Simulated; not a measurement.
# Sr2NiWO6: Hubbard U from linear response

Wanted: U for Ni in Sr2NiWO6 without fitting to experiment, with its cost and its spread between recipes.

Program: an electronic-structure code. Level of theory: functionals named at each step; plane waves, U on orthogonalised atomic orbitals unless named otherwise, collinear spin, no spin–orbit coupling. Results are calculated unless marked as measured.

**1. Starting point**

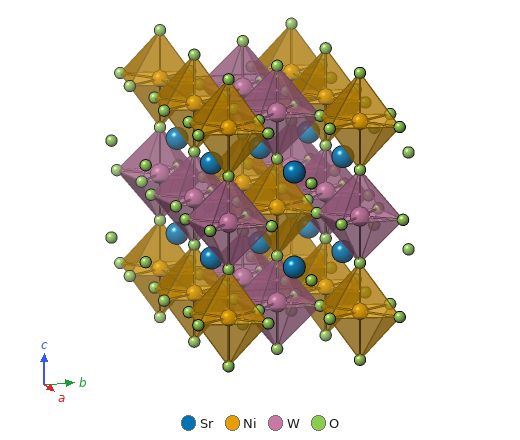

The starting structure, seen slightly off an axis (strontium blue, nickel orange, tungsten pink, oxygen green). 2×1×1 cells are drawn. This picture shows the conventional cell, with its axes. Some periodic images of atoms are drawn too.

**2. Choosing the state**

The response depends on the magnetic state, so a state is chosen first, with a typed U.

One start converged, under PBEsol with U = 5.88 eV on Ni d, ortho-atomic projectors.

The input, input.yaml:

```yaml
crystal:
  lattice:
    - [-2.77855, 2.77855, 3.95655]
    - [2.77855, -2.77855, 3.95655]
    - [2.77855, 2.77855, -3.95655]
  atoms:
    - { symbol: Sr, position: [0.75, 0.25, 0.5] }
    - { symbol: Sr, position: [0.25, 0.75, 0.5] }
    - { symbol: Ni, position: [0.0, 0.0, 0.0], spin: 2.0 }
    - { symbol: W, position: [0.5, 0.5, 0.0] }
    - { symbol: O, position: [0.227, 0.289, 0.516] }
    - { symbol: O, position: [0.289, 0.773, 0.062] }
    - { symbol: O, position: [0.773, 0.711, 0.484] }
    - { symbol: O, position: [0.711, 0.227, 0.938] }
    - { symbol: O, position: [0.255, 0.255, 0.0] }
    - { symbol: O, position: [0.745, 0.745, 0.0] }
magnetization:
  spin_polarized: true
kpoints:
  mp_grid: { grid: [7, 7, 7] }
hamiltonian:
  xc: pbesol
  hubbard:
    sites: [{ species: Ni, l: d, u_eff: 5.88 }]
    projectors: ortho-atomic
scf:
  occupations: { method: fermi_dirac, width: 0.05 }
output:
  eigenvalues: true
```

The run is started by

```console
$ dft run input.yaml --threads 8 --pin off --max-ram 14336MiB --backend cpu --events-out ev --progress --plain --runs-dir out
```

Numbers of over 12 decimals in the logs are rounded to 6 here.

The program printed:

```text
Engine: dft, aarch64-unknown-linux-gnu
Pseudopotentials: kind: paw
Pseudopotential: Sr, paw, valence charge 10, recommended cutoff 420 eV (normal), Sr.paw
Pseudopotential: Ni, paw, valence charge 18, recommended cutoff 420 eV (normal), Ni.paw
Pseudopotential: W, paw, valence charge 14, recommended cutoff 420 eV (normal), W.paw
Pseudopotential: O, paw, valence charge 6, recommended cutoff 420 eV (normal), O.paw
Functional definition: PBEsol
  exchange = pbesol_x
  correlation = pbesol_c
Crystal: 10 atoms, lattice volume = 122.184 Å³
Basis set: ecut = 420 eV, 2421 PW (Γ)
Bands: 55, of which v1, the nominal top of the filled ones, is band 44 counted from 1 (43 counted from 0)
Symmetry: 8 space group operations
Space group: I4/m (ITA 87), of the structure as read, at distance tolerance 5.0e-5 Å
Magnetic group: BNS 87.75 (UNI 735), of the structure as read, at distance tolerance 5.0e-5 Å
k-points: 52 of 343
Non-local potential: Sr, projectors of the file, l = 0: 3, l = 1: 2, l = 2: 2
Non-local potential: Ni, projectors of the file, l = 0: 3, l = 1: 2, l = 2: 3, l = 3: 1
Non-local potential: W, projectors of the file, l = 0: 3, l = 1: 2, l = 2: 2, l = 3: 1
Non-local potential: O, projectors of the file, l = 0: 2, l = 1: 2, l = 2: 1
PAW form: soft (Blöchl's): semilocal exchange-correlation on the pseudo side does not see the compensation charge
PAW frozen core: Sr, regenerated for the run's functional, and the local potential with it (the file was generated under x = pbe(κ = 0.804, μ = 0.219515), c = pbe(β = 0.066725))
[...]
Spin contamination: 0.0030 ħ² per cell (⟨S²⟩ above its minimum at these occupations)
Per-site moments (μB) at R_I (Å): [(-0.000923665, 1.081956), (-0.000923665, 1.081956), (1.692851, 0.83235920625), (0.021832, 0.790928), (0.035712, 0.790928), (0.035712, 0.790928), (0.035712, 0.790928), (0.035712, 0.790928), (0.035100, 0.79971766875), (0.035100, 0.79971766875)]
Free energy (F): -26418.333196 eV
Harris-Foulkes:  -26418.333196 eV  (|F-HF|=5.79e-9)
Internal energy: -26418.333196 eV  (E = F + TS)
E sigma→0 (E₀):  -26418.333196 eV
Fermi energy:    11.783119 eV
--- Per-component energies (eV) ---
  E_band       = -694.899294
  E_kinetic    = 2264.272042
  E_local      = -8743.161875  (includes V_loc(G=0)·N_el)
  E_nonlocal   = 1337.122147
  E_hartree    = 3322.291559
  E_xc         = -1129.895202
  E_vxc        = -1231.629701  (∫ρ·V_xc dr)
  E_hubbard    = 0.928826  (on-site DFT+U / exact-exchange correction)
  E_vhub       = -22.462123  (the Hubbard potential's part of the band-sum identity)
  E_paw        = -16232.167105  (= ΣΔE_a)
  E_vpaw       = -943.644754  (= ΣTr[D̂ρ^β])
  E_aug_tail   = 0.015299  (compensation charges beyond the density's cutoff)
  E_ewald      = -7238.638391
  E_core_change = 0.899503  (= ΣΔE_core)
  E_smearing   = -0.000000  (= −TS)
  E_closure    = -0.000000  (closes the sum)
  Σ components = -26418.333196   (vs F -26418.333196, Δ=0.00e0)
--- Band table (eV; the first three rows and the last of 104) ---
  k-point 0 ↑: bands = [... 40 lower, 9.5148, 9.5148, 9.7907, 9.9898, 9.9898, 13.3373, 13.3373, 13.4815, ... 7 higher]
  k-point 1 ↑: bands = [... 40 lower, 9.4233, 9.6587, 9.7503, 9.8187, 9.9854, 13.3009, 13.4547, 13.5817, ... 7 higher]
  k-point 2 ↑: bands = [... 40 lower, 9.1268, 9.5107, 9.5564, 9.8597, 9.9689, 13.2299, 13.7613, 13.8311, ... 7 higher]
  k-point 51 ↓: bands = [... 40 lower, 9.6762, 9.6904, 9.8513, 13.1896, 14.0548, 14.0834, 14.1016, 14.1243, ... 7 higher]
Occupation matrices written to <dir>
[key lines of the parts left out:]
SCF converged after 18 iterations
Magnetization: 2.0000 μB (45.0000 up, 43.0000 down)
```

Run time: 28 s. Hardware: 8 threads of Arm Neoverse V1, shared host; peak memory 3.8 GiB; 3.4 min of CPU time.

Spin moment in the sphere by atom:

```tsv
atom	spin moment in the sphere (μB)
Sr1	0.00
Sr2	0.00
Ni3	1.69
W4	0.02
O5	0.04
O6	0.04
O7	0.04
O8	0.04
O9	0.04
O10	0.04
```

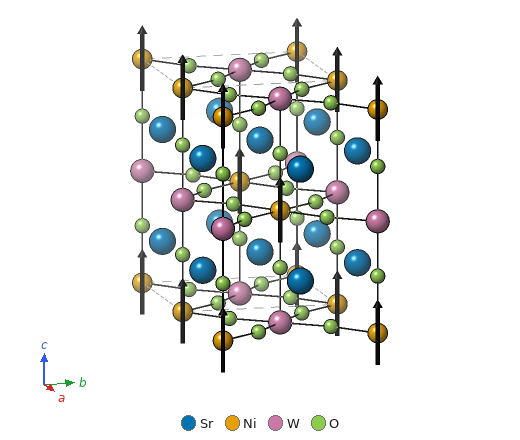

Spin moment in the sphere as arrows, the longest 1.69 μB. Up and down stand for the sign. Arrows give size and sign along the axis of quantisation, drawn up and down the page. 2×1×1 conventional cells are drawn. Some periodic images of atoms are drawn too.

**3. PBE, q-mesh 2×2×2, no spin**

The response belongs to the state on which it is measured, so another spin state can give another U.

input.yaml: that of step 2 with these lines changed.

```diff
@@ -8,3 +8,3 @@
     - { symbol: Sr, position: [0.25, 0.75, 0.5] }
-    - { symbol: Ni, position: [0.0, 0.0, 0.0], spin: 2.0 }
+    - { symbol: Ni, position: [0.0, 0.0, 0.0] }
     - { symbol: W, position: [0.5, 0.5, 0.0] }
@@ -16,11 +16,10 @@
     - { symbol: O, position: [0.745, 0.745, 0.0] }
-magnetization:
-  spin_polarized: true
 kpoints:
-  mp_grid: { grid: [7, 7, 7] }
+  mp_grid: { grid: [6, 6, 6] }
 hamiltonian:
-  xc: pbesol
+  xc: pbe
   hubbard:
-    sites: [{ species: Ni, l: d, u_eff: 5.88 }]
+    sites: [{ species: Ni, l: d, u_eff: linear-response }]
     projectors: ortho-atomic
+    lr: { qmesh: [2, 2, 2] }
 scf:
@@ -29 +28,3 @@
   eigenvalues: true
+magnetization:
+  spin_polarized: false
```

The program printed:

```text
[...]
davidson cushion auto → off  (block headroom 10 ≥ Hubbard manifold empty extent 1; pin scf.eigensolver.cushion to override)
LR-U cycle 1: input U_eff = [0.000] eV
Crystal: 10 atoms, lattice volume = 122.184 Å³
Basis set: ecut = 420 eV, 2421 PW (Γ)
Bands: 54, of which v1, the nominal top of the filled ones, is band 44 counted from 1 (43 counted from 0)
Symmetry: 8 space group operations
[...]
k-points: 36 of 216
[...]
SCF iter  25: F=-26725.154389 eV  HF=-26725.154389 eV  |F-HF|=3.64e-12  |Δ(HF+E_count)|=    0.00e0  Δρ=2.98e-8  dr2=8.83e-13  ethr=2.01e-12 (applied; sched 1.00e-12)  ⟨swp⟩=2.0  Hψ=3564  notcnv=0
SCF 1 converged in 25 iterations: F = -26725.154389 eV  dr2 = 8.83e-13
[...]
LR-U reference ψ shed before the perturbed-orbit SCFs — 0.07 GiB of wavefunction and exchange-operator storage released
NSCF: frozen V_eff on 36 k-points
[...]
DFPT response loops at q = (0, -0.5, 0) (fractional): preconditioner auto → Kerker (q_TF=auto, 2.583 Å⁻¹) (partly filled bands, converged f_vac=0.003); β = 1.00, the filter's whole step (`scf.mixing.beta` (0.50) is not read by the response loops under this deck's `scf.mixing.preconditioner`; to damp them name `kerker` or `kerker_dos`, under which they read `scf.mixing.beta`, and type it under 1.00, their step now; both keys bind the ground state too); Broyden in place of MSR1
[...]
LR-U cycle 1: largest |computed − input| of the U and V asked for = 9.7477 eV
LR-U result after 1 cycle(s), on the 2×2×2 q mesh at shift [0, 0, 0]:
  orbit [2]: n₀ = 8.4947, χ₀ = -2.8788 eV⁻¹, χ = -0.0988 eV⁻¹, U = 9.748 eV (written back: yes)
  q = [0.0000, 0.0000, 0.0000], weight 0.1250: sites [2] shifted on 36 pairs of k-points with 54 bands, 9 passes, the loops' stops and last bands leave some 2.0e-5 eV⁻¹ in χ
[...]
SCF 2 converged in 19 iterations: F = -26721.667769 eV  dr2 = 1.07e-8
SCF converged after 19 iterations
Free energy (F): -26721.667769 eV
[...]
Internal energy: -26721.667769 eV  (E = F + TS)
E sigma→0 (E₀):  -26721.667769 eV
Fermi energy:    11.968039 eV
[...]
--- Band table (eV; the first three rows and the last of 36) ---
  k-point 0: bands = [... 40 lower, 9.7503, 9.9509, 10.0686, 10.0686, 12.8354, 13.4830, 13.4830, 13.7819, ... 6 higher]
  k-point 1: bands = [... 40 lower, 9.8302, 9.8468, 10.0639, 10.2137, 12.9271, 13.4388, 13.6391, 13.8967, ... 6 higher]
  k-point 2: bands = [... 40 lower, 9.5197, 9.6354, 10.0448, 10.3095, 12.9454, 13.3636, 14.0081, 14.1817, ... 6 higher]
  k-point 35: bands = [... 40 lower, 9.3292, 9.5251, 9.5251, 10.0877, 13.0874, 13.5644, 14.2266, 14.2266, ... 6 higher]
Occupation matrices written to <dir>
```

It took 1.8 min on 8 threads; peak memory 1.7 GiB.

The response of each shell:

```tsv
site	electrons	χ₀ (1/eV)	χ (1/eV)	U (eV)
Ni3	8.495	-2.879	-0.09885	9.75
```

For Ni3 the on-site elements alone give 1/χ₀ − 1/χ = 9.77 eV, the inverses of the full matrices 9.36 eV, and the program reports 9.75 eV, after an interpolation towards a dense mesh that it makes on unshifted meshes and on single cells of several shells. The state, moments and gap printed next belong to the closing SCF at this U.

Read from the output:

| Property | Result |
| --- | --- |
| magnetization | 0 μB |
| final state | non-magnetic |

U on Ni is 9.75 eV.

Spin is switched off in this run, so a non-magnetic state is imposed, not found.

The run warns that the state on which the response was measured is in doubt.

**4. PBE, q-mesh 2×2×2, from U = 6 eV**

The response is now measured on a state that already has a U. Where the value that comes out equals the one put in, U is self-consistent.

input.yaml: that of step 3 with these lines changed.

```diff
@@ -8,3 +8,3 @@
     - { symbol: Sr, position: [0.25, 0.75, 0.5] }
-    - { symbol: Ni, position: [0.0, 0.0, 0.0] }
+    - { symbol: Ni, position: [0.0, 0.0, 0.0], spin: 1.9 }
     - { symbol: W, position: [0.5, 0.5, 0.0] }
@@ -16,2 +16,4 @@
     - { symbol: O, position: [0.745, 0.745, 0.0] }
+magnetization:
+  spin_polarized: true
 kpoints:
@@ -21,3 +23,3 @@
   hubbard:
-    sites: [{ species: Ni, l: d, u_eff: linear-response }]
+    sites: [{ species: Ni, l: d, u_eff: linear-response, starting_u: 6.0 }]
     projectors: ortho-atomic
@@ -28,3 +30 @@
   eigenvalues: true
-magnetization:
-  spin_polarized: false
```

The program printed:

```text
[...]
LR-U cycle 1: input U_eff = [6.000] eV
Crystal: 10 atoms, lattice volume = 122.184 Å³
Basis set: ecut = 420 eV, 2421 PW (Γ)
Bands: 55, of which v1, the nominal top of the filled ones, is band 44 counted from 1 (43 counted from 0)
Symmetry: 8 space group operations
[...]
k-points: 36 of 216
[...]
Starting moments: Σ|m| = 1.9 μB on 1 of 10 sites
[...]
SCF iter  22: F=-26724.687871 eV  HF=-26724.687871 eV  |F-HF|=0.00e0  |Δ(HF+E_count)|=  1.82e-11  Δρ=2.98e-8 (↑2.07e-8 ↓2.98e-8)  dr2=1.95e-12  dr2_m=1.28e-13  M=2.000 μB ∫|m|=2.055 μB  ethr=2.07e-12 (applied; sched 1.00e-12)  ⟨swp⟩=2.0  Hψ=7128  notcnv=0
SCF 1 converged in 22 iterations: F = -26724.687871 eV  dr2 = 1.95e-12
[...]
LR-U cycle 1: largest |computed − input| of the U and V asked for = 0.3106 eV
LR-U result after 1 cycle(s), on the 2×2×2 q mesh at shift [0, 0, 0]:
[...]
SCF 2 converged in 18 iterations: F = -26724.734597 eV  dr2 = 6.54e-9
Symmetry: 2 space group operations
k-points: 112 of 216
[...]
SCF converged after 18 iterations
Magnetization: 2.0000 μB (45.0000 up, 43.0000 down)
Absolute magnetization: 2.0541 μB (∫|ρ↑−ρ↓|, with the PAW one-centre terms)
[...]
Per-site moments (μB) at R_I (Å): [(-0.000793014, 1.081956), (-0.000793014, 1.081956), (1.699669, 0.83235920625), (0.022106, 0.790928), (0.033827, 0.790928), (0.033827, 0.790928), (0.033827, 0.790928), (0.033827, 0.790928), (0.033255, 0.79971766875), (0.033255, 0.79971766875)]
Free energy (F): -26724.734597 eV
[...]
Internal energy: -26724.734597 eV  (E = F + TS)
E sigma→0 (E₀):  -26724.734597 eV
Fermi energy:    11.977801 eV
[...]
--- Band table (eV; the first three rows and the last of 72) ---
  k-point 0 ↑: bands = [... 40 lower, 9.6750, 9.6750, 9.9492, 10.1432, 10.1432, 13.5399, 13.5399, 13.6837, ... 7 higher]
  k-point 1 ↑: bands = [... 40 lower, 9.5495, 9.8212, 9.9276, 9.9337, 10.1367, 13.4952, 13.6938, 13.8138, ... 7 higher]
  k-point 2 ↑: bands = [... 40 lower, 9.2276, 9.5709, 9.6571, 9.9628, 10.1157, 13.4192, 14.0590, 14.1024, ... 7 higher]
  k-point 35 ↓: bands = [... 40 lower, 9.8312, 9.8312, 10.0376, 13.3259, 14.3053, 14.3096, 14.3096, 14.4288, ... 7 higher]
Occupation matrices written to <dir>
```

Run time: 2.4 min. Hardware: 8 threads; peak memory 2.7 GiB.

Bare and screened response, and U:

```tsv
site	electrons	χ₀ (1/eV)	χ (1/eV)	U (eV)
Ni3	8.257	-0.07831	-0.05417	5.69
```

For Ni3 the on-site elements alone give 1/χ₀ − 1/χ = 5.69 eV, the inverses of the full matrices 5.69 eV, and the program reports 5.69 eV. The state, moments and gap printed next belong to the closing SCF at this U.

Read from the output:

- magnetization: 2 μB
- final state: ferromagnetic
- largest moment: 1.7 μB

U on Ni is 5.69 eV. No earlier run differs from this one in a single respect, so no shift is read off.

**5. r²SCAN, q-mesh 2×2×2**

U mends what the functional lacks, so it depends on the functional.

input.yaml: that of step 4 with these lines changed.

```diff
@@ -21,5 +21,5 @@
 hamiltonian:
-  xc: pbe
+  xc: r2scan
   hubbard:
-    sites: [{ species: Ni, l: d, u_eff: linear-response, starting_u: 6.0 }]
+    sites: [{ species: Ni, l: d, u_eff: linear-response }]
     projectors: ortho-atomic
```

The program printed:

```text
Error: hamiltonian.hubbard.lr.qmesh with hamiltonian.xc: <meta-GGA that reads τ> with magnetization.spin_polarized: true — the response kernel under a τ-dependent (meta-GGA) functional is the unpolarised one; omit hamiltonian.hubbard.lr.qmesh, so that shifted SCFs measure the parameters on one cell, or on those of lr_supercell where it is served
```

The job ended after 0.02 s (8 threads; peak memory 0.031 GiB).

The program refused the input before any cycle.

The program's message: “Error: hamiltonian.hubbard.lr.qmesh with hamiltonian.xc: <meta-GGA that reads τ> with magnetization.spin_polarized: true — the response kernel under a τ-dependent (meta-GGA) functional is the unpolari …”

**6. PBE, q-mesh 2×2×2, isotropic strain to volume × 1.08**

A change of volume alters both the overlap and the screening, so U need not stay put.

The cell differs from that of the last finished run.

input.yaml: that of step 5 with these lines changed.

```diff
@@ -2,5 +2,5 @@
   lattice:
-    - [-2.77855, 2.77855, 3.95655]
-    - [2.77855, -2.77855, 3.95655]
-    - [2.77855, 2.77855, -3.95655]
+    - [-2.8507522, 2.8507522, 4.0593631991]
+    - [2.8507522, -2.8507522, 4.0593631991]
+    - [2.8507522, 2.8507522, -4.0593631991]
   atoms:
@@ -21,3 +21,3 @@
 hamiltonian:
-  xc: r2scan
+  xc: pbe
   hubbard:
```

The program printed:

```text
[...]
LR-U cycle 1: input U_eff = [0.000] eV
Crystal: 10 atoms, lattice volume = 131.958 Å³
Basis set: ecut = 420 eV, 2637 PW (Γ)
Bands: 55, of which v1, the nominal top of the filled ones, is band 44 counted from 1 (43 counted from 0)
Symmetry: 8 space group operations
[...]
k-points: 36 of 216
[...]
Starting moments: Σ|m| = 1.9 μB on 1 of 10 sites
[...]
k-point 0 ↑: bands = [... 40 lower, 8.6239, 8.6239, 8.8980, 9.0931, 9.0931, 12.1160, 12.1160, 12.2432, ... 7 higher]
  k-point 1 ↑: bands = [... 40 lower, 8.5044, 8.5841, 8.8378, 8.8840, 9.0883, 12.0774, 12.2591, 12.3653, ... 7 higher]
  k-point 2 ↑: bands = [... 40 lower, 8.2206, 8.3968, 8.5656, 8.7373, 9.0708, 12.0119, 12.5857, 12.6198, ... 7 higher]
  k-point 35 ↓: bands = [... 40 lower, 8.5823, 8.5823, 8.9826, 11.9859, 12.8017, 12.8017, 13.1077, 13.2535, ... 7 higher]
Occupation matrices written to <dir>
[key lines of the parts left out:]
SCF converged after 20 iterations
Magnetization: 2.0000 μB (45.0000 up, 43.0000 down)
Free energy (F): -26724.518448 eV
Fermi energy:    10.595788 eV
```

Run time: 3.3 min. Hardware: 8 threads; peak memory 4.2 GiB; 26 min of CPU time.

Bare and screened response, and U:

```tsv
site	electrons	χ₀ (1/eV)	χ (1/eV)	U (eV)
Ni3	8.357	-0.1911	-0.08492	6.54
```

For Ni3 the on-site elements alone give 1/χ₀ − 1/χ = 6.54 eV, the inverses of the full matrices 6.54 eV, and the program reports 6.54 eV. The state, moments and gap printed next belong to the closing SCF at this U.

This step gave:

* magnetization: 2 μB
* final state: ferromagnetic
* largest moment: 1.739 μB

U on Ni is 6.54 eV. No earlier run differs from this one in a single respect, so no shift is read off.

**7. LDA, q-mesh 2×2×2**

U mends what the functional lacks, so it depends on the functional.

input.yaml: that of step 6 with these lines changed.

```diff
@@ -2,5 +2,5 @@
   lattice:
-    - [-2.8507522, 2.8507522, 4.0593631991]
-    - [2.8507522, -2.8507522, 4.0593631991]
-    - [2.8507522, 2.8507522, -4.0593631991]
+    - [-2.77855, 2.77855, 3.95655]
+    - [2.77855, -2.77855, 3.95655]
+    - [2.77855, 2.77855, -3.95655]
   atoms:
@@ -21,3 +21,3 @@
 hamiltonian:
-  xc: pbe
+  xc: lda
   hubbard:
```

The program printed:

```text
[...]
LR-U cycle 1: input U_eff = [0.000] eV
Crystal: 10 atoms, lattice volume = 122.184 Å³
Basis set: ecut = 420 eV, 2421 PW (Γ)
Bands: 55, of which v1, the nominal top of the filled ones, is band 44 counted from 1 (43 counted from 0)
Symmetry: 8 space group operations
[...]
k-points: 36 of 216
[...]
Starting moments: Σ|m| = 1.9 μB on 1 of 10 sites
[...]
k-point 0 ↑: bands = [... 40 lower, 9.2702, 9.2702, 9.5394, 9.7449, 9.7449, 13.0383, 13.0383, 13.1834, ... 7 higher]
  k-point 1 ↑: bands = [... 40 lower, 9.1348, 9.3749, 9.5014, 9.5207, 9.7393, 12.9885, 13.2031, 13.3244, ... 7 higher]
  k-point 2 ↑: bands = [... 40 lower, 8.7943, 9.1167, 9.2060, 9.4891, 9.7185, 12.9046, 13.5851, 13.6292, ... 7 higher]
  k-point 35 ↓: bands = [... 40 lower, 9.3170, 9.3170, 9.6472, 12.8148, 13.7940, 13.8470, 13.8470, 13.9041, ... 7 higher]
Occupation matrices written to <dir>
[key lines of the parts left out:]
SCF converged after 19 iterations
Magnetization: 2.0000 μB (45.0000 up, 43.0000 down)
Free energy (F): -26130.759964 eV
Fermi energy:    11.486081 eV
```

Elapsed: 3.2 min, on 8 threads; peak memory 2.7 GiB; 25 min of CPU time.

Site by site:

```tsv
site	electrons	χ₀ (1/eV)	χ (1/eV)	U (eV)
Ni3	8.401	-0.2271	-0.08600	7.22
```

For Ni3 the on-site elements alone give 1/χ₀ − 1/χ = 7.22 eV, the inverses of the full matrices 7.22 eV, and the program reports 7.22 eV. The state, moments and gap printed next belong to the closing SCF at this U.

This step gave:

| Quantity | Value |
| --- | --- |
| magnetization | 2 μB |
| final state | ferromagnetic |
| largest moment | 1.698 μB |

U on Ni is 7.22 eV. No earlier run differs from this one in a single respect, so no shift is read off.

[end of part 1 of 3]

[Logs and program files are shortened in this print: banners, set-up blocks, solver, clock and traceback lines can be left out without a mark of their own.]

[Logs are printed without paths, hosts, clocks, repeated set-up lines and the standing remarks that a program may print on its own settings, such as how far it seeks lower states.]

[Hosts, paths, dates, database ids (printed as entryN), source tags and the programs' standing remarks are cut or masked in the printed files.]

[Where a cell is said to come from a database of computed structures, the database is the Materials Project.]
